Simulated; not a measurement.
**Run report: Ti27BO27, single-point calculation (part 1 of 3)**

- system: Ti27BO27 (defect cell, 55 atoms in the cell)
- method: DFT PBE, scalar-relativistic, plane waves, PAW, spin-polarised

The structure derives from a Materials Project entry.

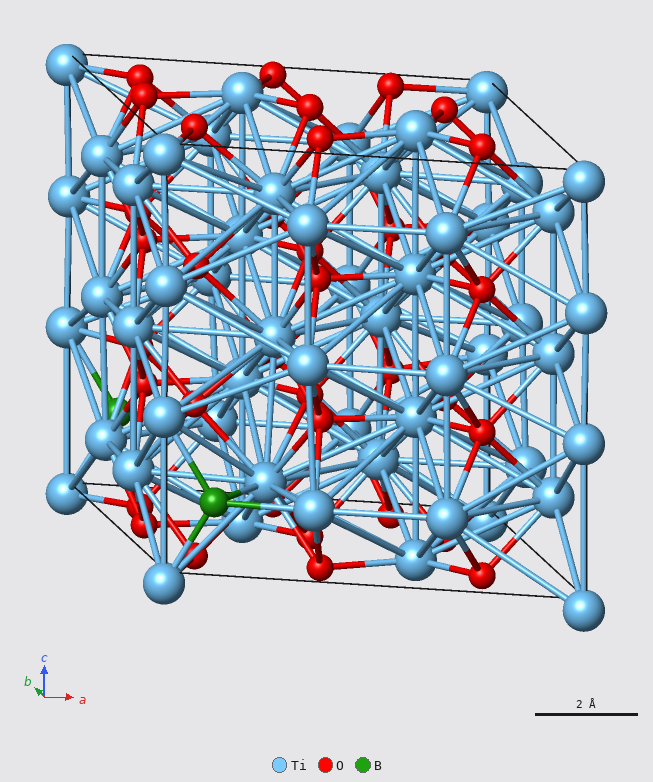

**Figure 1.** The input geometry (ball-and-stick view of the cell of the calculation, seen slightly off an axis). An atom can appear more than once, as a periodic image.

### Summary

| quantity | value |
| --- | --- |
| outcome | converged |
| electrons treated | 489 |
| free energy | −83033.8183 eV |
| Fermi energy | 15.908 eV |
| gap on the k-point mesh | none (metallic) |
| net moment of the cell | 0.00 μB |
| integrated absolute moment | 0.00 μB |
| largest force (length of the vector) | 0.042 eV/Å |
| hardware | 8 threads of Arm Neoverse V1, 24 GiB of memory available, shared host |
| wall time | 6.1 min (CPU time 48 min) |
| peak memory | 7.1 GiB |

Warnings of the run: some starting moments were not kept.

### Input
```yaml
crystal:
  lattice:
    - [7.483632, 4.320677, 0.0]
    - [-7.483632, 4.320677, 0.0]
    - [0.0, 0.0, 8.61994]
  atoms:
    - { symbol: Ti, position: [-0.0009028376, 0.3378385045, 0.1666088809] }
    - { symbol: Ti, position: [-0.0006851112, 0.3381484277, 0.5014705522] }
    - { symbol: Ti, position: [-0.0006843477, 0.3381399566, 0.8317519044] }
    - { symbol: Ti, position: [0.3506639047, -0.0035140756, 0.1665993942], spin: 0.2 }
    - { symbol: Ti, position: [0.3370536557, 0.002179935, 0.5035851801] }
    - { symbol: Ti, position: [0.3370517241, 0.0021797432, 0.8296236314] }
    - { symbol: Ti, position: [0.6581765769, 0.6618229718, 0.1666046656] }
    - { symbol: Ti, position: [0.6648833659, 0.666707733, 0.4991419205] }
    - { symbol: Ti, position: [0.6648804714, 0.6667046599, 0.8340742397] }
    - { symbol: Ti, position: [0.0132999414, 0.6830582364, 0.1665953931] }
    - { symbol: Ti, position: [0.0003092055, 0.6676942716, 0.5027165999] }
    - { symbol: Ti, position: [0.0002996321, 0.6676755821, 0.8304829029] }
    - { symbol: Ti, position: [0.3033883903, 0.2932684665, 0.1666103723], spin: 0.2 }
    - { symbol: Ti, position: [0.335026842, 0.3360685547, 0.4999908642] }
    - { symbol: Ti, position: [0.3350201667, 0.3360669333, 0.8332294932] }
    - { symbol: Ti, position: [0.668842352, 0.0020456301, 0.1666058818] }
    - { symbol: Ti, position: [0.6672224109, 0.0017723211, 0.5011777744] }
    - { symbol: Ti, position: [0.6672269462, 0.0017734102, 0.8320361597] }
    - { symbol: Ti, position: [-0.0055652008, 0.0037960697, -0.0275586662], spin: 0.2 }
    - { symbol: Ti, position: [-0.0055680494, 0.0038095906, 0.3608032773], spin: 0.2 }
    - { symbol: Ti, position: [-0.0005697176, 0.0024243386, 0.6666140088] }
    - { symbol: Ti, position: [0.3337810458, 0.6650606448, -0.0006852415] }
    - { symbol: Ti, position: [0.3337794069, 0.6650651278, 0.333890637] }
    - { symbol: Ti, position: [0.3332577647, 0.6665118108, 0.6666063927] }
    - { symbol: Ti, position: [0.6716957128, 0.3397286175, -0.0002746184] }
    - { symbol: Ti, position: [0.6716942793, 0.3397330796, 0.3334890661] }
    - { symbol: Ti, position: [0.6693334913, 0.3374961476, 0.6666023207] }
    - { symbol: O, position: [0.0711080741, 0.5395289814, 0.0016607909] }
    - { symbol: O, position: [0.0711090419, 0.5395384199, 0.3315461963] }
    - { symbol: O, position: [0.0698783636, 0.5370704235, 0.6666023473] }
    - { symbol: O, position: [0.4125161398, 0.2039557796, -0.0060094833] }
    - { symbol: O, position: [0.4125324459, 0.203964103, 0.3392240516] }
    - { symbol: O, position: [0.40722554, 0.2056545916, 0.6666040063] }
    - { symbol: O, position: [0.7341642887, 0.8678079088, -0.0018038957] }
    - { symbol: O, position: [0.7341653398, 0.8678103094, 0.3350190803] }
    - { symbol: O, position: [0.736607118, 0.8696355612, 0.6666100361] }
    - { symbol: O, position: [0.1364203601, 0.8657832788, -0.0197161313] }
    - { symbol: O, position: [0.1364352313, 0.8658058717, 0.3529068096] }
    - { symbol: O, position: [0.1332622814, 0.871004113, 0.6666063053] }
    - { symbol: O, position: [0.4642703133, 0.5330770226, 0.0017104665] }
    - { symbol: O, position: [0.464275873, 0.5330753392, 0.3315008742] }
    - { symbol: O, position: [0.465324883, 0.5360381795, 0.6666092775] }
    - { symbol: O, position: [0.7982468283, 0.2036041444, -0.0004801909] }
    - { symbol: O, position: [0.7982440694, 0.203603811, 0.3336953507] }
    - { symbol: O, position: [0.7977407746, 0.2039183511, 0.6666063091] }
    - { symbol: O, position: [0.1283084862, 0.270010829, -0.0106143236] }
    - { symbol: O, position: [0.1283169783, 0.270018346, 0.3438409687] }
    - { symbol: O, position: [0.1325976094, 0.2666814428, 0.6666144052] }
    - { symbol: O, position: [0.4676213952, 0.928507085, -0.0055131324] }
    - { symbol: O, position: [0.4676244449, 0.9285049839, 0.3387185741] }
    - { symbol: O, position: [0.4663204259, 0.9298699158, 0.6666031886] }
    - { symbol: O, position: [0.801346244, 0.6037309445, 0.002428716] }
    - { symbol: O, position: [0.8013503823, 0.6037382691, 0.3307822885] }
    - { symbol: O, position: [0.7976368279, 0.5989809837, 0.666601903] }
    - { symbol: B, position: [0.1173279158, 0.0163149722, 0.1666374833], spin: 0.2 }
magnetization:
  spin_polarized: true
basis:
  ecutwfc: 420
  fft_grid_basis: typed
kpoints:
  mp_grid: { grid: [3, 3, 2] }
hamiltonian:
  xc: pbe
  pseudopotentials: { kind: paw }
scf:
  occupations: { method: gaussian, width: 0.05 }
output:
  forces: true
  stress: false
  eigenvalues: true
  bader: true
  write_density: true
  volumetric_format: npy
  populations: true
```

Run as:
```bash
dft run input.yaml --threads 8 --pin off --max-ram 16384MiB --backend cpu --events-out ev --progress --plain --runs-dir out
```

### What the program printed
```
Engine: dft, aarch64-unknown-linux-gnu
Pseudopotentials: kind: paw
Pseudopotential: Ti, paw, valence charge 12, recommended cutoff 420 eV (normal), Ti.paw
Pseudopotential: O, paw, valence charge 6, recommended cutoff 420 eV (normal), O.paw
Pseudopotential: B, paw, valence charge 3, recommended cutoff 420 eV (normal), B.paw
Functional definition: PBE
  parameter kappa = 0.804
  parameter beta = 0.06672455060314922
  exchange = pbe_x(kappa = kappa, mu = beta*pi^2/3)
  correlation = pbe_c(beta = beta)
Crystal: 55 atoms, lattice volume = 557.440 Å³
Basis set: ecut = 420 eV, 10907 PW (Γ), exchange–correlation on 120×120×120 points (8 copies of the dense FFT grid, shifted against one another)
Bands: 300, of which v1, the nominal top of the filled ones, is band 245 counted from 1 (244 counted from 0)
Symmetry: 1 space group operations
Space group: P1 (ITA 1), of the structure as read, at distance tolerance 8.2e-5 Å
Magnetic group: BNS 1.1 (UNI 1), of the structure as read, at distance tolerance 8.2e-5 Å
k-points: 10 of 18 (time reversal used)
Non-local potential: Ti, projectors of the file, l = 0: 3, l = 1: 2, l = 2: 3, l = 3: 1
Non-local potential: O, projectors of the file, l = 0: 2, l = 1: 2, l = 2: 1
Non-local potential: B, projectors of the file, l = 0: 2, l = 1: 2, l = 2: 1
PAW form: soft (Blöchl's): semilocal exchange-correlation on the pseudo side does not see the compensation charge
PAW one-centre angular grid: Ti, 590 points (default); XC on 64 Gauss nodes
PAW one-centre angular grid: O, 110 points (default); XC on 64 Gauss nodes
PAW one-centre angular grid: B, 110 points (default); XC on 64 Gauss nodes
Initial density: superposition of atomic densities (chi_scale 0.1, normalization cell, long waves kept (reshape's long-wave potential 0.10 eV rms))
Starting moments: Σ|m| = 1 μB on 5 of 55 sites
Initial wavefunctions: pseudopotential atomic-orbital guess
Functional: x = pbe(κ = 0.804, μ = 0.2195149727645171), c = pbe(β = 0.06672455060314922)
SCF iter   1: F=—  HF=-83035.444462 eV  |F-HF|=—  |Δ(HF+E_count)|=         —  Δρ=5.73e-2 (↑5.63e-2 ↓5.73e-2)  dr2=1.17e2  dr2_m=6.98e-2  M=0.069 μB ∫|m|=0.159 μB  β_m=0.30  ethr=3.10e-3  ⟨swp⟩=5.8  Hψ=22647  notcnv=0  defer=12
Mixer restart at iter 1: flushing history
preconditioner: auto → Kerker (q_TF=auto, 2.669 Å⁻¹)  [metal: Δε(μ)=0.011 eV  Ē_g=9.105 eV  σ=0.050 eV  W_gap=0.12  n_scr=198 (ndim 8)  ℏωp=26.0 eV  f_vac=0.000  D(μ)=9.90/eV (n_scr^D=58)]
spin=Collinear: Kerker preconditioning applied to the charge; magnetization (m = ρ↑ − ρ↓) channel mixes plain (no charge-response kernel on spin).
SCF iter   2: F=—  HF=-83030.625553 eV  |F-HF|=—  |Δ(HF+E_count)|=    4.82e0  Δρ=2.64e-2 (↑2.45e-2 ↓2.64e-2)  dr2=2.24e1  dr2_m=3.83e-2  M=0.024 μB ∫|m|=0.125 μB  β_m=0.32  ethr=3.10e-3  ⟨swp⟩=3.0  Hψ=11531  notcnv=0  defer=973
SCF iter   3: F=—  HF=-83033.229872 eV  |F-HF|=—  |Δ(HF+E_count)|=    2.60e0  Δρ=1.78e-2 (↑1.62e-2 ↓1.78e-2)  dr2=1.57e1  dr2_m=1.89e-2  M=0.015 μB ∫|m|=0.111 μB  β_m=0.58  ethr=3.10e-3  ⟨swp⟩=2.2  Hψ=7596  notcnv=0  defer=975
SCF iter   4: F=—  HF=-83034.574171 eV  |F-HF|=—  |Δ(HF+E_count)|=    1.34e0  Δρ=9.45e-3 (↑9.18e-3 ↓9.45e-3)  dr2=4.77e0  dr2_m=1.57e-3  M=0.005 μB ∫|m|=0.059 μB  β_m=0.67  ethr=3.10e-3  ⟨swp⟩=3.0  Hψ=8526  notcnv=0  defer=974
SCF iter   5: F=—  HF=-83033.072359 eV  |F-HF|=—  |Δ(HF+E_count)|=    1.50e0  Δρ=5.01e-3 (↑4.93e-3 ↓5.01e-3)  dr2=6.42e-1  dr2_m=1.32e-4  M=-0.002 μB ∫|m|=0.013 μB  β_m=0.75  ethr=9.76e-4  ⟨swp⟩=3.4  Hψ=9351  notcnv=0  defer=966
SCF iter   6: F=—  HF=-83033.833018 eV  |F-HF|=—  |Δ(HF+E_count)|=   7.61e-1  Δρ=4.23e-3 (↑4.23e-3 ↓4.23e-3)  dr2=7.00e-1  dr2_m=4.90e-6  M=-0.000 μB ∫|m|=0.009 μB  β_m=0.65  ethr=1.31e-4  ⟨swp⟩=3.1  Hψ=11436  notcnv=0  defer=970
SCF iter   7: F=—  HF=-83033.820548 eV  |F-HF|=—  |Δ(HF+E_count)|=   1.25e-2  Δρ=1.32e-3 (↑1.32e-3 ↓1.31e-3)  dr2=5.57e-2  dr2_m=1.28e-6  M=-0.000 μB ∫|m|=0.005 μB  β_m=0.71  ethr=1.31e-4  ⟨swp⟩=2.1  Hψ=9073  notcnv=0  defer=972
SCF iter   8: F=—  HF=-83033.822705 eV  |F-HF|=—  |Δ(HF+E_count)|=   2.16e-3  Δρ=1.09e-3 (↑1.09e-3 ↓1.09e-3)  dr2=4.96e-2  dr2_m=2.87e-7  M=0.000 μB ∫|m|=0.002 μB  β_m=0.63  ethr=1.14e-5  ⟨swp⟩=2.0  Hψ=10548  notcnv=0  defer=972
SCF iter   9: F=—  HF=-83033.818300 eV  |F-HF|=—  |Δ(HF+E_count)|=   4.40e-3  Δρ=4.15e-4 (↑4.11e-4 ↓4.15e-4)  dr2=6.58e-3  dr2_m=6.62e-7  M=-0.000 μB ∫|m|=0.002 μB  β_m=0.61  ethr=1.01e-5  ⟨swp⟩=2.0  Hψ=9160  notcnv=0  defer=972
SCF iter  10: F=—  HF=-83033.817696 eV  |F-HF|=—  |Δ(HF+E_count)|=   6.05e-4  Δρ=1.74e-4 (↑1.74e-4 ↓1.71e-4)  dr2=1.29e-3  dr2_m=1.08e-7  M=-0.000 μB ∫|m|=0.001 μB  β_m=0.62  ethr=1.35e-6  ⟨swp⟩=2.0  Hψ=9054  notcnv=0  defer=972
SCF iter  11: F=—  HF=-83033.817958 eV  |F-HF|=—  |Δ(HF+E_count)|=   2.62e-4  Δρ=1.05e-4 (↑1.05e-4 ↓1.04e-4)  dr2=4.13e-4  dr2_m=9.47e-8  M=-0.000 μB ∫|m|=0.001 μB  β_m=0.63  ethr=2.64e-7  ⟨swp⟩=2.0  Hψ=6602  notcnv=0  defer=972
SCF iter  12: F=—  HF=-83033.817981 eV  |F-HF|=—  |Δ(HF+E_count)|=   2.31e-5  Δρ=6.05e-5 (↑6.03e-5 ↓6.05e-5)  dr2=1.33e-4  dr2_m=3.51e-8  M=-0.000 μB ∫|m|=0.000 μB  β_m=0.65  ethr=8.45e-8  ⟨swp⟩=2.0  Hψ=7964  notcnv=0  defer=972
SCF iter  13: F=—  HF=-83033.817988 eV  |F-HF|=—  |Δ(HF+E_count)|=   7.31e-6  Δρ=3.72e-5 (↑3.71e-5 ↓3.72e-5)  dr2=5.85e-5  dr2_m=6.75e-9  M=-0.000 μB ∫|m|=0.000 μB  β_m=0.60  ethr=2.73e-8  ⟨swp⟩=2.0  Hψ=9054  notcnv=0  defer=972
SCF iter  14: F=—  HF=-83033.818253 eV  |F-HF|=—  |Δ(HF+E_count)|=   2.64e-4  Δρ=2.11e-5 (↑2.11e-5 ↓2.11e-5)  dr2=1.70e-5  dr2_m=1.83e-9  M=0.000 μB ∫|m|=0.000 μB  β_m=0.60  ethr=1.20e-8  ⟨swp⟩=2.0  Hψ=9314  notcnv=0  defer=972
SCF iter  15: F=—  HF=-83033.818253 eV  |F-HF|=—  |Δ(HF+E_count)|=   9.26e-8  Δρ=1.55e-5 (↑1.54e-5 ↓1.55e-5)  dr2=8.16e-6  dr2_m=2.73e-10  M=0.000 μB ∫|m|=0.000 μB  β_m=0.53  ethr=3.48e-9  ⟨swp⟩=2.0  Hψ=10874  notcnv=0  defer=972
SCF iter  16: F=—  HF=-83033.818252 eV  |F-HF|=—  |Δ(HF+E_count)|=   4.73e-7  Δρ=5.52e-6 (↑5.52e-6 ↓5.49e-6)  dr2=1.33e-6  dr2_m=6.73e-11  M=0.000 μB ∫|m|=0.000 μB  β_m=0.62  ethr=1.67e-9  ⟨swp⟩=2.0  Hψ=6604  notcnv=0  defer=972
SCF iter  17: F=—  HF=-83033.818252 eV  |F-HF|=—  |Δ(HF+E_count)|=   2.45e-7  Δρ=4.00e-6 (↑4.00e-6 ↓4.00e-6)  dr2=6.75e-7  dr2_m=1.64e-11  M=0.000 μB ∫|m|=0.000 μB  β_m=0.58  ethr=2.72e-10  ⟨swp⟩=2.0  Hψ=9796  notcnv=0  defer=972
SCF iter  18: F=—  HF=-83033.818252 eV  |F-HF|=—  |Δ(HF+E_count)|=   6.30e-8  Δρ=1.98e-6 (↑1.98e-6 ↓1.98e-6)  dr2=1.60e-7  dr2_m=6.63e-12  M=0.000 μB ∫|m|=0.000 μB  β_m=0.59  ethr=1.38e-10  ⟨swp⟩=2.1  Hψ=7976  notcnv=0  defer=972
SCF iter  19: F=—  HF=-83033.818252 eV  |F-HF|=—  |Δ(HF+E_count)|=   1.06e-8  Δρ=1.25e-6 (↑1.25e-6 ↓1.24e-6)  dr2=6.11e-8  dr2_m=2.84e-12  M=0.000 μB ∫|m|=0.000 μB  β_m=0.60  ethr=3.26e-11  ⟨swp⟩=2.0  Hψ=7073  notcnv=0  defer=972
SCF iter  20: F=-83033.818252 eV  HF=-83033.818252 eV  |F-HF|=3.78e-8  |Δ(HF+E_count)|=   9.62e-9  Δρ=9.85e-7 (↑9.85e-7 ↓9.77e-7)  dr2=4.51e-8  dr2_m=1.21e-12  M=0.000 μB ∫|m|=0.000 μB  ethr=1.25e-11  ⟨swp⟩=12.4  Hψ=30904  notcnv=0
SCF 1 converged in 20 iterations: F = -83033.818252 eV  dr2 = 4.51e-8
  greatest PAW one-centre occupation: 0.999 electrons in one spin orbital (limit 2), on the Ti atom at site 5 (counted from 0), in its partial waves of l = 0
```

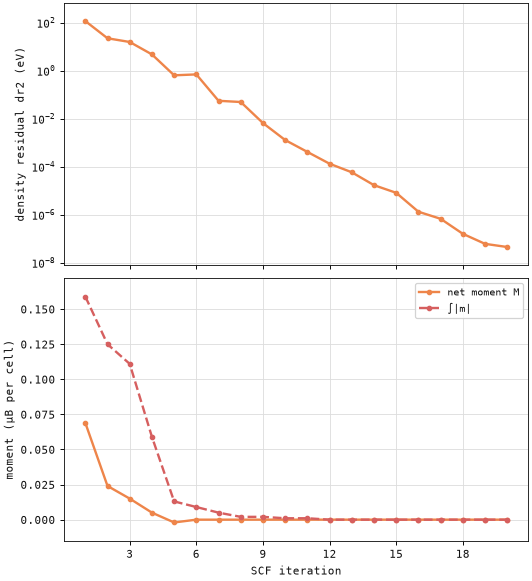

**Figure 2.** Convergence of the self-consistent field: density residual dr2 and magnetic moment against the SCF iteration. The residual falls almost steadily, with no more than small rises. The net moment stays at 0.0 μB per cell, and ∫|m| falls to zero.

```
WARN: the starting moments were not kept: the SCF closed with an absolute magnetisation of 6.4e-6 μB, where they sum to 1 μB in size (5 sites). That is at most 0.1 of that sum. Measured as dr2_m measures the in/out step, that magnetisation stands 2.0e-12 eV from none, at or under the dr2_threshold of 1.0e-7 eV: it is no larger than a step whose dr2_m would equal this threshold. The system may hold no moment; this SCF shows only that its start led to no more than that. To try another start: raise the starting moments (crystal.atoms[].spin, magnetization.per_species, magnetization.initial_magnetization, or on a non-collinear deck that types none of these the spinor_matrix: blocks that start its atoms; where the total moment is fixed, keep their sum and leave initial_magnetization as it is; typed ones take the place of any that the run laid by itself, positive ones on a crystal's lanthanoids without a Hubbard term where scf.initial_density.shell_occupations: [] is typed) or, if the notice of its spin-set hold's release reads "site moments contracting" or "site moments show no strong build", lengthen the hold (scf.mixing.spin_hold: { on: { confirm: 4 } }). Each may lead to a state that holds a moment. A second SCF, from the converged charge density, with the starting moments and any scf.initial_density.shell_occupations laid on it anew, would have followed, and was not run: the deck does not ask for one (magnetization.retry_lost_moments is false, the default). To let it run, set magnetization.retry_lost_moments: true and run the deck again, where that key's refused combinations let it; where memory then withholds it, that run's warning says so.
SCF converged after 20 iterations
Magnetization: 0.0000 μB (244.5000 up, 244.5000 down)
Absolute magnetization: 0.0000 μB (∫|ρ↑−ρ↓|, with the PAW one-centre terms)
Spin contamination: 0.0000 ħ² per cell (⟨S²⟩ above its minimum at these occupations)
Per-site moments (μB) at R_I (Å): [(1.0149779029204562e-6, 0.8615135496376582), (-1.326973766551744e-7, 0.8344132910742534), (-1.253948360485071e-7, 0.8343983860896687), (2.2170675600177276e-7, 0.8414691342795448), (-3.0799936185904684e-8, 0.8289271340209494), (-3.1115471957922066e-8, 0.8289241158455006), (1.6559077945773942e-7, 0.845524581591222), (-9.896782490865078e-8, 0.8592909765708037), (-9.157258925727219e-8, 0.8592894236656794), (-1.7511736864397816e-7, 0.8680878361735952), (3.4966028644970663e-9, 0.8217234140050603), (-6.70494764153107e-9, 0.8216921876150955), (-4.0192530023631266e-7, 0.8612305696199901), (5.178751989860103e-8, 0.8562397699893786), (3.4772926050408254e-8, 0.8562556867770901), (-4.7276104824648166e-7, 0.866329567256612), (9.118379994586675e-9, 0.8498746642496484), (6.888509579170373e-10, 0.8498730221428007), (1.4440210982163736e-7, 0.8069330896947827), (1.3062459863514582e-7, 0.8068563806494351), (2.9816144865816525e-8, 0.8113494941131053), (-2.3208227487804992e-8, 0.8103024927703814), (-3.460347440948253e-8, 0.8103435200078095), (-3.765499301948068e-8, 0.8104677975498397), (1.0243003125642259e-8, 0.8006501058701048), (2.645376665159085e-9, 0.8005958848868063), (-6.99510665164971e-8, 0.8072500461046227), (-2.3667774010418225e-8, 0.8111778503060039), (-2.2963608342671295e-8, 0.8111700804693299), (6.775435291129848e-9, 0.8130912414643336), (-9.807369828323174e-9, 0.8006501058701048), (-9.303062202686513e-9, 0.8005958848868063), (3.3430285012033147e-9, 0.809131651255297), (-8.067822573089887e-9, 0.8089257653831936), (-6.6649289928934955e-9, 0.8089268634658152), (-8.054770268654311e-9, 0.8113494941131053), (-4.995807874118279e-8, 0.8216921876150955), (-5.126439196353488e-8, 0.8217234140050603), (-9.885144299074496e-9, 0.8188444226045241), (-1.2769456476120982e-9, 0.8103024927703814), (-1.5910137179990698e-9, 0.8103435200078095), (8.702436352121179e-10, 0.8104677975498397), (-1.1872380084750845e-8, 0.8110588909181538), (-1.121851673265777e-8, 0.8110698325896919), (1.4810145110760323e-8, 0.8087999701936152), (-2.758645428666467e-8, 0.8240146081982684), (-2.5455483872608165e-8, 0.8240009683830545), (-9.476066290805153e-9, 0.8157696156401674), (-1.290732101245546e-8, 0.813474860576804), (-1.1773910942730994e-8, 0.8134548087522491), (7.976423744234789e-10, 0.8130009629511664), (-1.019807878176189e-8, 0.8150744691132881), (-9.411602195211034e-9, 0.815083297449816), (6.366362898931862e-9, 0.8072500461046227), (1.0655946596310384e-7, 0.8068563806494351)]
Free energy (F): -83033.818252 eV
Harris-Foulkes:  -83033.818252 eV  (|F-HF|=3.78e-8)
Internal energy: -83033.808488 eV  (E = F + TS)
E sigma→0 (E₀):  -83033.813370 eV
Entropy (-TS):   -0.009765 eV (-0.178 meV/atom)
Fermi energy:    15.908245 eV
--- Per-component energies (eV) ---
  E_band       = -3177.288641
  E_kinetic    = 12251.703368
  E_local      = -26945.715002  (includes V_loc(G=0)·N_el)
  E_nonlocal   = 1511.140409
  E_hartree    = 10761.289780
  E_xc         = -4700.429645
  E_vxc        = -5936.153734  (∫ρ·V_xc dr)
  E_paw        = -32635.928499  (= ΣΔE_a)
  E_vpaw       = -5580.911947  (= ΣTr[D̂ρ^β])
  E_aug_tail   = 0.069532  (compensation charges beyond the density's cutoff)
  E_ewald      = -43275.938432
  E_smearing   = -0.009765  (= −TS)
  E_closure    = 0.000000  (closes the sum)
  Σ components = -83033.818252   (vs F -83033.818252, Δ=0.00e0)
```
